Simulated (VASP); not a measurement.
# YSe: formation energy of Se on the Y site

Aim: the formation energy and local structure of Se on the Y site in YSe. The start is a cell from a database of measured crystal structures.

Method: PBEsol; plane waves and PAW (Y_sv, Se), in the first sound run; inputs show where later runs differ, in VASP 6.6.1.

## Step 1: The host crystal

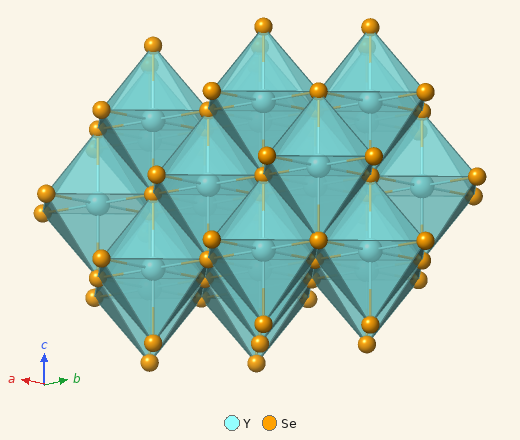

The starting structure, seen from a free direction (yttrium teal, selenium orange). 1×2×1 cells are drawn. This picture shows the conventional cell, with its axes. Some periodic images of atoms are drawn too.

## Step 2: The host at zero pressure

The later steps need the crystal at this functional's own lattice; a raised cutoff keeps the stress reliable while the cell changes.

Contents of INCAR:

```
SYSTEM = YSe
PREC = Accurate
ENCUT = 350
EDIFF = 1E-06
NELM = 120
ISMEAR = 0
SIGMA = 0.05
LREAL = .FALSE.
ALGO = Normal
GGA = PS
NBANDS = 14
LORBIT = 11
LWAVE = .FALSE.
LCHARG = .FALSE.
KPAR = 4
IBRION = 2
NSW = 40
ISIF = 3
EDIFFG = -0.02
POTIM = 0.4
```

Contents of POSCAR:

```
YSe
1.0
    0.0000000000      2.8515000000      2.8515000000
    2.8515000000      0.0000000000      2.8515000000
    2.8515000000      2.8515000000      0.0000000000
Y Se
1 1
Direct
    0.5000000000      0.5000000000      0.5000000000
    0.0000000000      0.0000000000      0.0000000000
```

Contents of KPOINTS:

```
Automatic mesh
0
Gamma
6 6 6
0 0 0
```

Potentials, in the order of the species: Y_sv and Se (PBE family, release 64).

Started as:

```console
> mpirun -np 4 vasp_std
```

What it wrote:

```text
[banner, memory and clock lines left out]
running    4 mpi-ranks, on    1 nodes
 distrk:  each k-point on    1 cores,    4 groups
 distr:  one band on    1 cores,    1 groups

 POSCAR found type information on POSCAR Y Se
 POSCAR found :  2 types and       2 ions
|                                                                             |
|               ----> ADVICE to this user running VASP <----                  |
|                                                                             |
|     You enforced a specific xc type in the INCAR file but a different       |
|     [... a line on the potential file left out ...]
|     I HOPE YOU KNOW WHAT YOU ARE DOING!                                     |
|                                                                             |

 LDA part: xc-table for (Slater+PW92), standard interpolation
 POSCAR, INCAR and KPOINTS ok, starting setup
 FFT: planning ... GRIDC
 FFT: planning ... GRID_SOFT
 FFT: planning ... GRID
 WAVECAR not read
 entering main loop
       N       E                     dE             d eps       ncg     rms          rms(c)
DAV:   1     0.441191614208E+02    0.44119E+02   -0.64566E+03   456   0.827E+02
DAV:   2    -0.119016285245E+02   -0.56021E+02   -0.52444E+02   648   0.183E+02
DAV:   3    -0.149896504815E+02   -0.30880E+01   -0.30624E+01   682   0.331E+01
DAV:   4    -0.150409014985E+02   -0.51251E-01   -0.51246E-01   556   0.391E+00
DAV:   5    -0.150418635425E+02   -0.96204E-03   -0.96201E-03   592   0.365E-01    0.250E+01
DAV:   6    -0.144793070616E+02    0.56256E+00   -0.91205E-01   536   0.587E+00    0.179E+01
DAV:   7    -0.144240454693E+02    0.55262E-01   -0.55162E-01   658   0.464E+00    0.443E+00
DAV:   8    -0.144067768029E+02    0.17269E-01   -0.12180E-01   526   0.226E+00    0.328E-01
DAV:   9    -0.144060317975E+02    0.74501E-03   -0.75988E-03   508   0.596E-01    0.112E-01
DAV:  10    -0.144060063458E+02    0.25452E-04   -0.32185E-04   520   0.155E-01    0.104E-01
DAV:  11    -0.144060134796E+02   -0.71339E-05   -0.41490E-05   572   0.527E-02    0.489E-02
DAV:  12    -0.144060113136E+02    0.21661E-05   -0.79204E-06   520   0.213E-02    0.672E-03
DAV:  13    -0.144060110284E+02    0.28515E-06   -0.69603E-07   284   0.617E-03
   1 F= -.14406011E+02 E0= -.14405595E+02  d E =-.144060E+02
 curvature:   0.00 expect dE= 0.000E+00 dE for cont linesearch  0.000E+00
 trial: gam= 0.00000 g(F)=  0.216E-60 g(S)=  0.161E-02 ort = 0.000E+00 (trialstep = 0.100E+01)
 search vector abs. value=  0.161E-02
 bond charge predicted
       N       E                     dE             d eps       ncg     rms          rms(c)
DAV:   1    -0.144151208351E+02   -0.91095E-02   -0.17105E-01   664   0.290E+00    0.759E-01
DAV:   2    -0.144080721889E+02    0.70486E-02   -0.14717E-02   594   0.908E-01    0.398E-01
DAV:   3    -0.144061259287E+02    0.19463E-02   -0.90548E-03   718   0.551E-01    0.304E-01
DAV:   4    -0.144063900317E+02   -0.26410E-03   -0.35044E-04   532   0.148E-01    0.982E-02
DAV:   5    -0.144064575886E+02   -0.67557E-04   -0.33572E-04   656   0.753E-02    0.223E-02
DAV:   6    -0.144064688537E+02   -0.11265E-04   -0.11905E-05   490   0.228E-02    0.106E-02
DAV:   7    -0.144064713327E+02   -0.24791E-05   -0.34690E-06   648   0.770E-03    0.437E-03
DAV:   8    -0.144064717804E+02   -0.44765E-06   -0.19302E-07   278   0.418E-03
   2 F= -.14406472E+02 E0= -.14406056E+02  d E =-.460752E-03
 trial-energy change:   -0.000461  1 .order   -0.000444   -0.001614    0.000727
 step:   0.6988(harm=  0.6896)  dis= 0.00000  next Energy=   -14.406581 (dE=-0.570E-03)
 bond charge predicted
       N       E                     dE             d eps       ncg     rms          rms(c)
DAV:   1    -0.144073683829E+02   -0.89705E-03   -0.15461E-02   670   0.872E-01    0.228E-01
DAV:   2    -0.144067312734E+02    0.63711E-03   -0.13613E-03   608   0.275E-01    0.121E-01
DAV:   3    -0.144065547599E+02    0.17651E-03   -0.82154E-04   724   0.166E-01    0.926E-02
DAV:   4    -0.144065761002E+02   -0.21340E-04   -0.33706E-05   526   0.459E-02    0.291E-02
DAV:   5    -0.144065799720E+02   -0.38718E-05   -0.31983E-05   656   0.237E-02    0.676E-03
DAV:   6    -0.144065803993E+02   -0.42736E-06   -0.11311E-06   416   0.706E-03
   3 F= -.14406580E+02 E0= -.14406164E+02  d E =-.569371E-03
 curvature:  -0.34 expect dE=-0.904E-09 dE for cont linesearch -0.904E-09
 trial: gam=-0.00127 g(F)=  0.103E-59 g(S)=  0.262E-08 ort = 0.206E-05 (trialstep = 0.940E+00)
 search vector abs. value=  0.100E-09
 reached required accuracy - stopping structural energy minimisation
```

Elapsed: 7 s, on 4 MPI ranks of AMD EPYC 7R43, shared host; peak memory 0.5 GiB; 26 s of CPU time.

The logs omit lines about the potential files and the build; timing stands in the text.

OUTCAR, selected parts (step 2):

```text
ion  position               nearest neighbor table
   1  0.500  0.500  0.500-   2 2.85   2 2.85   2 2.85   2 2.85   2 2.85   2 2.85
   2  0.000  0.000  0.000-   1 2.85   1 2.85   1 2.85   1 2.85   1 2.85   1 2.85

  LATTYP: Found a face centered cubic cell.
 ALAT       =     5.7030000000

 Subroutine GETGRP returns: Found 48 space group operations
 (whereof 48 operations were pure point group operations)

The static configuration has the point symmetry O_h .

 Found     16 irreducible k-points:

   k-points           NKPTS =     16   k-points in BZ     NKDIM =     16   number of bands    NBANDS=     14

   dimension x,y,z NGX =    28 NGY =   28 NGZ =   28
   dimension x,y,z NGXF=    56 NGYF=   56 NGZF=   56

   ENCUT  =  350.0 eV  25.72 Ry    5.07 a.u.   6.15  6.15  6.15*2*pi/ulx,y,z

   NELECT =      17.0000    total number of electrons

 k-points in reciprocal lattice and weights: Automatic mesh
   0.00000000  0.00000000  0.00000000       0.005
   0.16666667  0.00000000  0.00000000       0.037
   0.33333333  0.00000000  0.00000000       0.037
   0.50000000  0.00000000  0.00000000       0.019
   0.16666667  0.16666667  0.00000000       0.028
   0.33333333  0.16666667  0.00000000       0.111
   0.50000000  0.16666667  0.00000000       0.111
  -0.33333333  0.16666667  0.00000000       0.111
  -0.16666667  0.16666667  0.00000000       0.056
[...]
-0.33333333  0.33333333  0.16666667       0.111
  -0.33333333  0.50000000  0.16666667       0.056

 average (electrostatic) potential at core
       1 -35.3034       2 -53.4878

 E-fermi :   6.0577

 k-point     1 :       0.0000    0.0000    0.0000
  band No.  band energies     occupation
    ...
      7       3.0821      2.00000
      8       3.0821      2.00000
      9       5.8118      2.00000
     10       5.8118      2.00000
     11       5.8118      2.00000
     12       6.6195      0.00000
     13       6.6195      0.00000
     14       6.8820      0.00000

 k-point     2 :       0.1667    0.0000    0.0000
  band No.  band energies     occupation
    ...
      5      -8.9093      2.00000
      6       1.6245      2.00000
      7       2.3608      2.00000
      8       2.3608      2.00000
      9       6.0338      1.50000
     10       6.2932      0.00000
     11       6.2932      0.00000
     12       7.8258      0.00000
     13       7.8258      0.00000
     14       8.4286      0.00000

 k-point     3 :       0.3333    0.0000    0.0000
  band No.  band energies     occupation
    ...
      4     -17.4361      2.00000
      5      -8.3409      2.00000
      6      -0.1638      2.00000
      7       1.4718      2.00000
      8       1.4718      2.00000
      9       6.6451      0.00000
     10       7.4483      0.00000
     11       7.4483      0.00000
     12       9.8205      0.00000
     13      10.1548      0.00000
    ...

  Total       -0.0002129     -0.0002129     -0.0002129     -0.0000000      0.0000000      0.0000000
  in kB       -0.0074047     -0.0074047     -0.0074047     -0.0000000      0.0000000      0.0000000
  external PRESSURE =      -0.0074047 kB  Pullay stress =       0.0000000 kB

  energy-cutoff  :      350.00
  volume of cell :       46.06
      direct lattice vectors                 reciprocal lattice vectors
     0.000000000  2.845079853  2.845079853    -0.175741992  0.175741992  0.175741992
     2.845079853  0.000000000  2.845079853     0.175741992 -0.175741992  0.175741992
     2.845079853  2.845079853  0.000000000     0.175741992  0.175741992 -0.175741992

 POSITION                                       TOTAL-FORCE (eV/Angst)
 -----------------------------------------------------------------------------------
      2.84508      2.84508      2.84508        -0.000000     -0.000000     -0.000000
      0.00000      0.00000      0.00000         0.000000      0.000000      0.000000
 -----------------------------------------------------------------------------------
    total drift:                                0.000000      0.000000      0.000000

  FREE ENERGIE OF THE ION-ELECTRON SYSTEM (eV)
  ---------------------------------------------------
  free  energy   TOTEN  =       -14.4065803993 eV

  energy  without entropy=      -14.4057481698  energy(sigma->0) =      -14.40616428

 reached required accuracy - stopping structural energy minimisation

 total charge
# of ion       s       p       d       f       tot
--------------------------------------------------
    1        2.150   6.300   1.119   0.054   9.623
    2        1.430   2.484   0.046   0.000   3.960
--------------------------------------------------
tot          3.580   8.784   1.165   0.054  13.584

[... 3 further parts left out ...]
```

CONTCAR:

```
YSe
   1.00000000000000
     0.0000000000000000    2.8450798530884356    2.8450798530884356
     2.8450798530884356    0.0000000000000000    2.8450798530884356
     2.8450798530884356    2.8450798530884356    0.0000000000000000
  Y               Se
     1     1
Direct
     0.5000000000000000    0.5000000000000000    0.5000000000000000
     0.0000000000000000    0.0000000000000000    0.0000000000000000
```

This run has no spin polarisation. Its electron count is odd, so without a moment it is a metal by construction. The k-mesh is coarse for a metal. The PAW data sets were made with PBE, which is usual practice but a small mismatch for other functionals. The run keeps the 48 symmetry operations of its start, so it cannot find a distortion of lower symmetry.

The steps of the relaxation:

```tsv
step	energy less that of the first step (eV)	largest force (eV/Å)	pressure (GPa)	volume (Å³)
1	0.0000	0.0000	-0.58	46.37
2	-0.0005	0.0000	0.26	45.92
3	-0.0006	0.0000	0.00	46.06
```

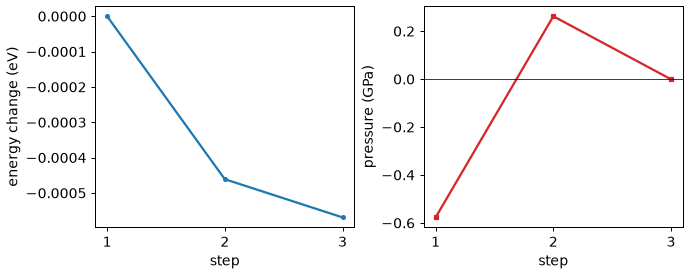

Energy and pressure along the relaxation.

```tsv
conventional cell, symmetrised	before	after	change
a (Å)	5.703	5.690	-0.2 %
b (Å)	5.703	5.690	-0.2 %
c (Å)	5.703	5.690	-0.2 %
volume (Å³/atom)	23.19	23.03	-0.7 %
```

The relaxed structure:

```xyz
2
Lattice="0.0000 2.8451 2.8451 2.8451 0.0000 2.8451 2.8451 2.8451 0.0000" Properties=species:S:1:pos:R:3 pbc="T T T"
Y     2.8451    2.8451    2.8451
Se    0.0000    0.0000    0.0000
```

This step gave:

- electronic cycles: 27
- electrons: 17
- free energy (TOTEN): -14.41 eV
- energy at zero smearing: -14.41 eV
- Fermi energy: 6.058 eV
- metallic: yes

The run ended after 3 ionic steps, 0.001 eV below its first step, once forces and stress met EDIFFG = -0.02.

[end of part 1 of 6]

[Lines on the potential files, build, host, timing and source positions are cut from VASP's logs without a mark.]

[Logs are printed without paths, hosts, clocks, repeated set-up lines and the standing remarks that a program may print on its own settings, such as how far it seeks lower states.]

[Hosts, paths, dates, database ids (printed as entryN), source tags and the programs' standing remarks are cut or masked in the printed files.]

[Runs that stopped without an error message from VASP are left out.]

[In band tables of VASP the shares of atoms and orbitals are scaled to a sum of 1 inside the atoms' spheres.]
